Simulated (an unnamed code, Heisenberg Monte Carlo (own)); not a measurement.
## Cr2O3 (Eskolaite): checking a spin model with pencil and paper

Given the computed couplings of Cr2O3 (Eskolaite), work out by hand what they imply, and check the program's own numbers.

Calculated with the unnamed code; PBEsol with U = 3.5 eV on Cr d; plane-wave spin-polarised DFT, collinear, default PAW files, exchange couplings from one run's states.

The experiments to compare with:

“Light-induced electronic polarization in antiferromagnetic Cr2O3” (2023, arxiv:2307.11956) quotes from earlier work for Cr2O3 (single crystal grown by laser diode heated floating zone): ordering temperature (Neel temperature, above which electric dipole SHG vanishes) about 307 K [known transition temperature quoted without a source and used to estimate pump heating …].

In doubt: warnings of the run leave room for a lower electronic state (unnamed code), so energies may not be the lowest and differences between runs may mislead; couplings from runs with rigid moments are approximate, which bears on exchange couplings and what follows from them.

## (1) The structure

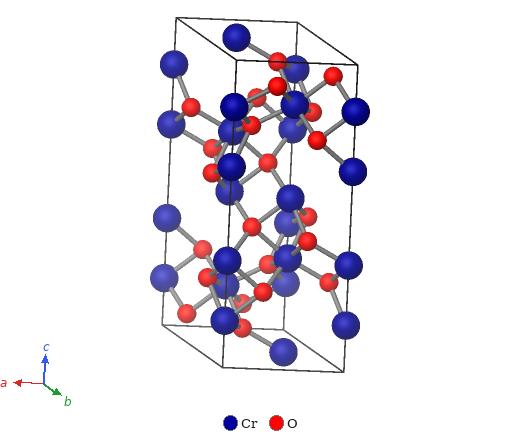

The starting structure, seen from a free direction (chromium blue, oxygen red). This picture shows the conventional cell, with its axes. Some periodic images of atoms are drawn too.

Coordinates:

```cif
data_structure
_symmetry_space_group_name_H-M 'P 1'
_symmetry_Int_Tables_number 1
_cell_length_a 5.3590
_cell_length_b 5.3590
_cell_length_c 5.3590
_cell_angle_alpha 55.097
_cell_angle_beta 55.097
_cell_angle_gamma 55.097
_cell_volume 96.41
loop_
_atom_site_label
_atom_site_type_symbol
_atom_site_fract_x
_atom_site_fract_y
_atom_site_fract_z
_atom_site_occupancy
Cr1 Cr 0.34748 0.34748 0.34748 1
Cr2 Cr 0.15252 0.15252 0.15252 1
Cr3 Cr 0.65252 0.65252 0.65252 1
Cr4 Cr 0.84748 0.84748 0.84748 1
O5 O 0.55580 0.94420 0.25000 1
O6 O 0.25000 0.55580 0.94420 1
O7 O 0.94420 0.25000 0.55580 1
O8 O 0.44420 0.05580 0.75000 1
O9 O 0.75000 0.44420 0.05580 1
O10 O 0.05580 0.75000 0.44420 1
```

## (2) Given

The input, input.yaml:

```yaml
crystal:
  lattice:
    - [2.4785, 1.4309626422, 4.5307666667]
    - [-2.4785, 1.4309626422, 4.5307666667]
    - [0.0, -2.8619252844, 4.5307666667]
  atoms:
    - { symbol: Cr, position: [0.34748, 0.34748, 0.34748], spin: 2.4 }
    - { symbol: Cr, position: [0.15252, 0.15252, 0.15252], spin: -2.4 }
    - { symbol: Cr, position: [0.65252, 0.65252, 0.65252], spin: -2.4 }
    - { symbol: Cr, position: [0.84748, 0.84748, 0.84748], spin: 2.4 }
    - { symbol: O, position: [0.5558, 0.9442, 0.25] }
    - { symbol: O, position: [0.25, 0.5558, 0.9442] }
    - { symbol: O, position: [0.9442, 0.25, 0.5558] }
    - { symbol: O, position: [0.4442, 0.0558, 0.75] }
    - { symbol: O, position: [0.75, 0.4442, 0.0558] }
    - { symbol: O, position: [0.0558, 0.75, 0.4442] }
magnetization:
  spin_polarized: true
kpoints:
  mp_grid: { grid: [8, 8, 8] }
  band_path:
    path:
      - [0.0, 0.0, 0.0]
      - [-0.5, -0.5, -0.5]
      - [-0.5, -0.2331667117, -0.7668332883]
      - [-0.2331667117, 0.2331667117, -0.5]
      - [0.0, 0.0, -0.5]
      - [0.0, 0.0, 0.0]
      - [0.0, 0.3665833558, -0.3665833558]
    npoints: 11
hamiltonian:
  xc: pbesol
  hubbard:
    sites: [{ species: Cr, l: d, u_eff: 3.5, starting_ns: occupation_matrices }]
    projectors: ortho-atomic
scf:
  occupations: { method: fermi_dirac, width: 0.05 }
  lower_state_search: "off"
output:
  write_bands: true
  eigenstates:
    nscf_kmesh: { grid: [8, 8, 8] }
    top_band: c92
    exchange_couplings: { magnetic: [{ species: Cr }] }
checkpoint:
  read: ground.run
```

The run is started by

```bash
$ dft run input.yaml --threads 8 --pin off --max-ram 15360MiB --backend cpu --events-out ev --progress --plain --runs-dir out
```

Numbers of over 12 decimals in the logs are rounded to 6 here.

The program printed:

```text
[...]
k-point 1 ↑: bands = [... 42 lower, 10.3794, 10.8633, 10.9468, 11.0297, 14.1887, 14.2537, 15.3895, 15.4226, ... 11 higher]
  k-point 2 ↑: bands = [... 42 lower, 10.3465, 10.7616, 10.9865, 11.1320, 14.2264, 14.4188, 15.2810, 15.3112, ... 11 higher]
  k-point 64 ↓: bands = [... 42 lower, 10.6437, 10.6437, 10.6437, 10.6437, 14.5973, 14.5973, 14.5973, 14.5973, ... 11 higher]
Occupation matrices written to <dir>
[key lines of the parts left out:]
SCF converged after 12 iterations
Magnetization: 0.0000 μB (46.0000 up, 46.0000 down)
Free energy (F): -16758.104302 eV
Fermi energy:    12.622320 eV
```

Elapsed: 32 min, on 8 threads of Arm Neoverse V1, shared host; peak memory 4 GiB.

This run about the antiferromagnetic state, at constrained moments, gave the couplings below. The convention is E = −Σ J_ij e_i·e_j over ordered pairs of unit vectors, so every pair counts twice and J > 0 favours parallel moments. The Cr atoms that carry the moments see the same couplings, so one of them stands for all; s is +1 for neighbours whose moment is parallel in this state and −1 for opposed ones.

```csv
distance (Å),neighbours z,s,J (meV)
2.65,1,-1,-5.83
2.89,3,-1,-5.4
3.42,3,-1,2.95
3.65,6,+1,3.36
4.15,1,-1,0.107
4.96,6,+1,-0.0528
5.36,6,+1,0.0733
5.62,6,-1,-0.0215
5.69,3,-1,-0.0791
5.74,3,-1,-0.0172
6.02,3,-1,-0.0273
6.16,6,+1,0.00102
6.46,3,-1,-0.387
6.46,3,-1,-0.0232
```

Shells beyond 6.46 Å are left out: from this cut on the running sum stays, over the next shells, within 2.5 % of the sum out to 7.9 Å, so closeness to the program's value is partly built in; the exercise shows the formula.

## (3) The molecular field

Replace the neighbours of one spin by their thermal mean, ⟨e_j⟩ = s_j m ẑ. Since each pair enters the energy twice, the spin feels E = −h e_z with h = 2 J₀ m and J₀ = Σ z s J. A classical unit vector in this field has m = L(h/k_BT), and the Langevin function starts as L(x) ≈ x/3. A solution with m ≠ 0 first appears where 2 J₀/(3 k_BT) = 1.

| distance (Å) | z × s × J | term (meV) | running J₀ (meV) | 2 J₀/3k_B (K) |
| --- | --- | --- | --- | --- |
| 2.65 | 1 × (-1) × (-5.83) | 5.83 | 5.83 | 45.1 |
| 2.89 | 3 × (-1) × (-5.4) | 16.2 | 22.0 | 170 |
| 3.42 | 3 × (-1) × (2.95) | -8.85 | 13.2 | 102 |
| 3.65 | 6 × (+1) × (3.36) | 20.2 | 33.3 | 258 |
| 4.15 | 1 × (-1) × (0.107) | -0.107 | 33.2 | 257 |
| 4.96 | 6 × (+1) × (-0.0528) | -0.317 | 32.9 | 255 |
| 5.36 | 6 × (+1) × (0.0733) | 0.440 | 33.4 | 258 |
| 5.62 | 6 × (-1) × (-0.0215) | 0.129 | 33.5 | 259 |
| 5.69 | 3 × (-1) × (-0.0791) | 0.237 | 33.7 | 261 |
| 5.74 | 3 × (-1) × (-0.0172) | 0.0516 | 33.8 | 261 |
| 6.02 | 3 × (-1) × (-0.0273) | 0.0819 | 33.9 | 262 |
| 6.16 | 6 × (+1) × (0.00102) | 0.00612 | 33.9 | 262 |
| 6.46 | 3 × (-1) × (-0.387) | 1.16 | 35.0 | 271 |
| 6.46 | 3 × (-1) × (-0.0232) | 0.0696 | 35.1 | 271 |

With k_B = 0.08617 meV/K: T = 2 × 35.09 / (3 × 0.08617) = 271 K. The program, summing all shells, gives 270 K.

## (4) A check against total energies

The energy of a collinear order is −Σ z s J a spin, with the signs s of that order. Summed by program over every pair out to 7.9 Å, against the free energies of self-consistent runs at a smearing of 0.05 eV (meV a magnetic atom, above «antiferro +−−+»; q in fractions of the reciprocal vectors of the smallest cell):

| typed order | from the couplings | self-consistent | largest moment (μB) |
| --- | --- | --- | --- |
| antiferro ++−− | 34.7 | 33.5 | 2.40 |
| ferri +++− | 35.0 | 34.2 | 2.45 |
| ferro ++++ | 29.6 | 35.0 | 2.48 |
| antiferro +−+− | 75.6 | 71.7 | 2.38 |

## (5) Summary of results

```json
{"J₀ from the table": "35.1 meV", "mean-field temperature by hand": "271 K", "mean-field temperature of the program": "270 K"}
```

What this shows: The table gives J₀ = 35.1 meV and a mean-field temperature of 271 K, 0.47 % from the program's value. Summed by distance, the neighbours at 3.65 Å support the order most, with 20.2 meV. The negative terms, 3 of 14, work against the order and lower J₀ by 9.27 meV together. The couplings miss the energies of the other orders by up to 15 %; leaving out the last 1 Å of pairs moves the sums by up to 0.0259 meV. Fluctuations lower the estimate: 176 K by Tyablikov, 177 K by Monte Carlo (own code), smoothed heat-capacity peak and 195 K by its susceptibility peak, against 270 K in mean field. Possible causes of the miss against experiment: the U used is a customary value (see the range over U); classical spins order lower than quantum ones.

To bear in mind: The temperatures are classical; the common factor (S+1)/S = 1.7 would raise each of them, so which level comes nearest to experiment can rest on a cancellation. On simple test lattices, Monte Carlo cells of this size put the heat-capacity peak about 5 % under the transition. In sibling runs with other settings (the kind of rotation, the Hubbard U and strain; 9 of 9 at rigid moments) the mean-field temperature, where this order stays the lowest by its couplings, runs from 199 to 365 K; it is not, or not firmly, in 2 (U = 5.25 eV on Cr d and isotropic strain +4 %). This exercise is set only for crystals whose listed pairs give the program's mean-field value within 4 %, so that agreement is no test of the method. Temperatures are for classical spins of fixed length. The cell is a database entry; whether it is the phase that this substance takes at low temperature was not checked, so the results belong to this structure alone. The program's own search for lower states was off in the run that this rests on.

Calculation against experiment:

| quantity | measured | mean field, by hand | Tyablikov | Monte Carlo (own code), smoothed heat-capacity peak | its susceptibility peak |
| --- | --- | --- | --- | --- | --- |
| ordering temperature (K) | 307 | 271 (-11.6 %) | 176 (-42.6 %) | 177 (-42.5 %) | 195 (-36.6 %) |

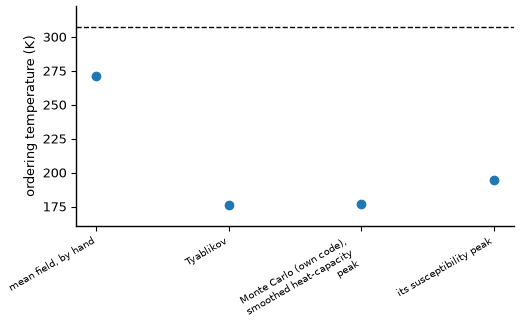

The ordering temperature by level; the dashed line is the measured value.

Measured values from arxiv:2307.11956 (2023).

Verdict: For the ordering temperature, of the levels listed nearest comes mean field, by hand (-11.6 %) and farthest Tyablikov (-42.6 %). No cell relaxation is part of this session.

[Logs and program files are shortened in this print: banners, set-up blocks, solver, clock and traceback lines can be left out without a mark of their own.]

[Logs are printed without paths, hosts, clocks, repeated set-up lines and the standing remarks that a program may print on its own settings, such as how far it seeks lower states.]

[Hosts, paths, dates, database ids (printed as entryN), source tags and the programs' standing remarks are cut or masked in the printed files.]

[Where a cell is said to come from a database of computed structures, the database is the Materials Project.]
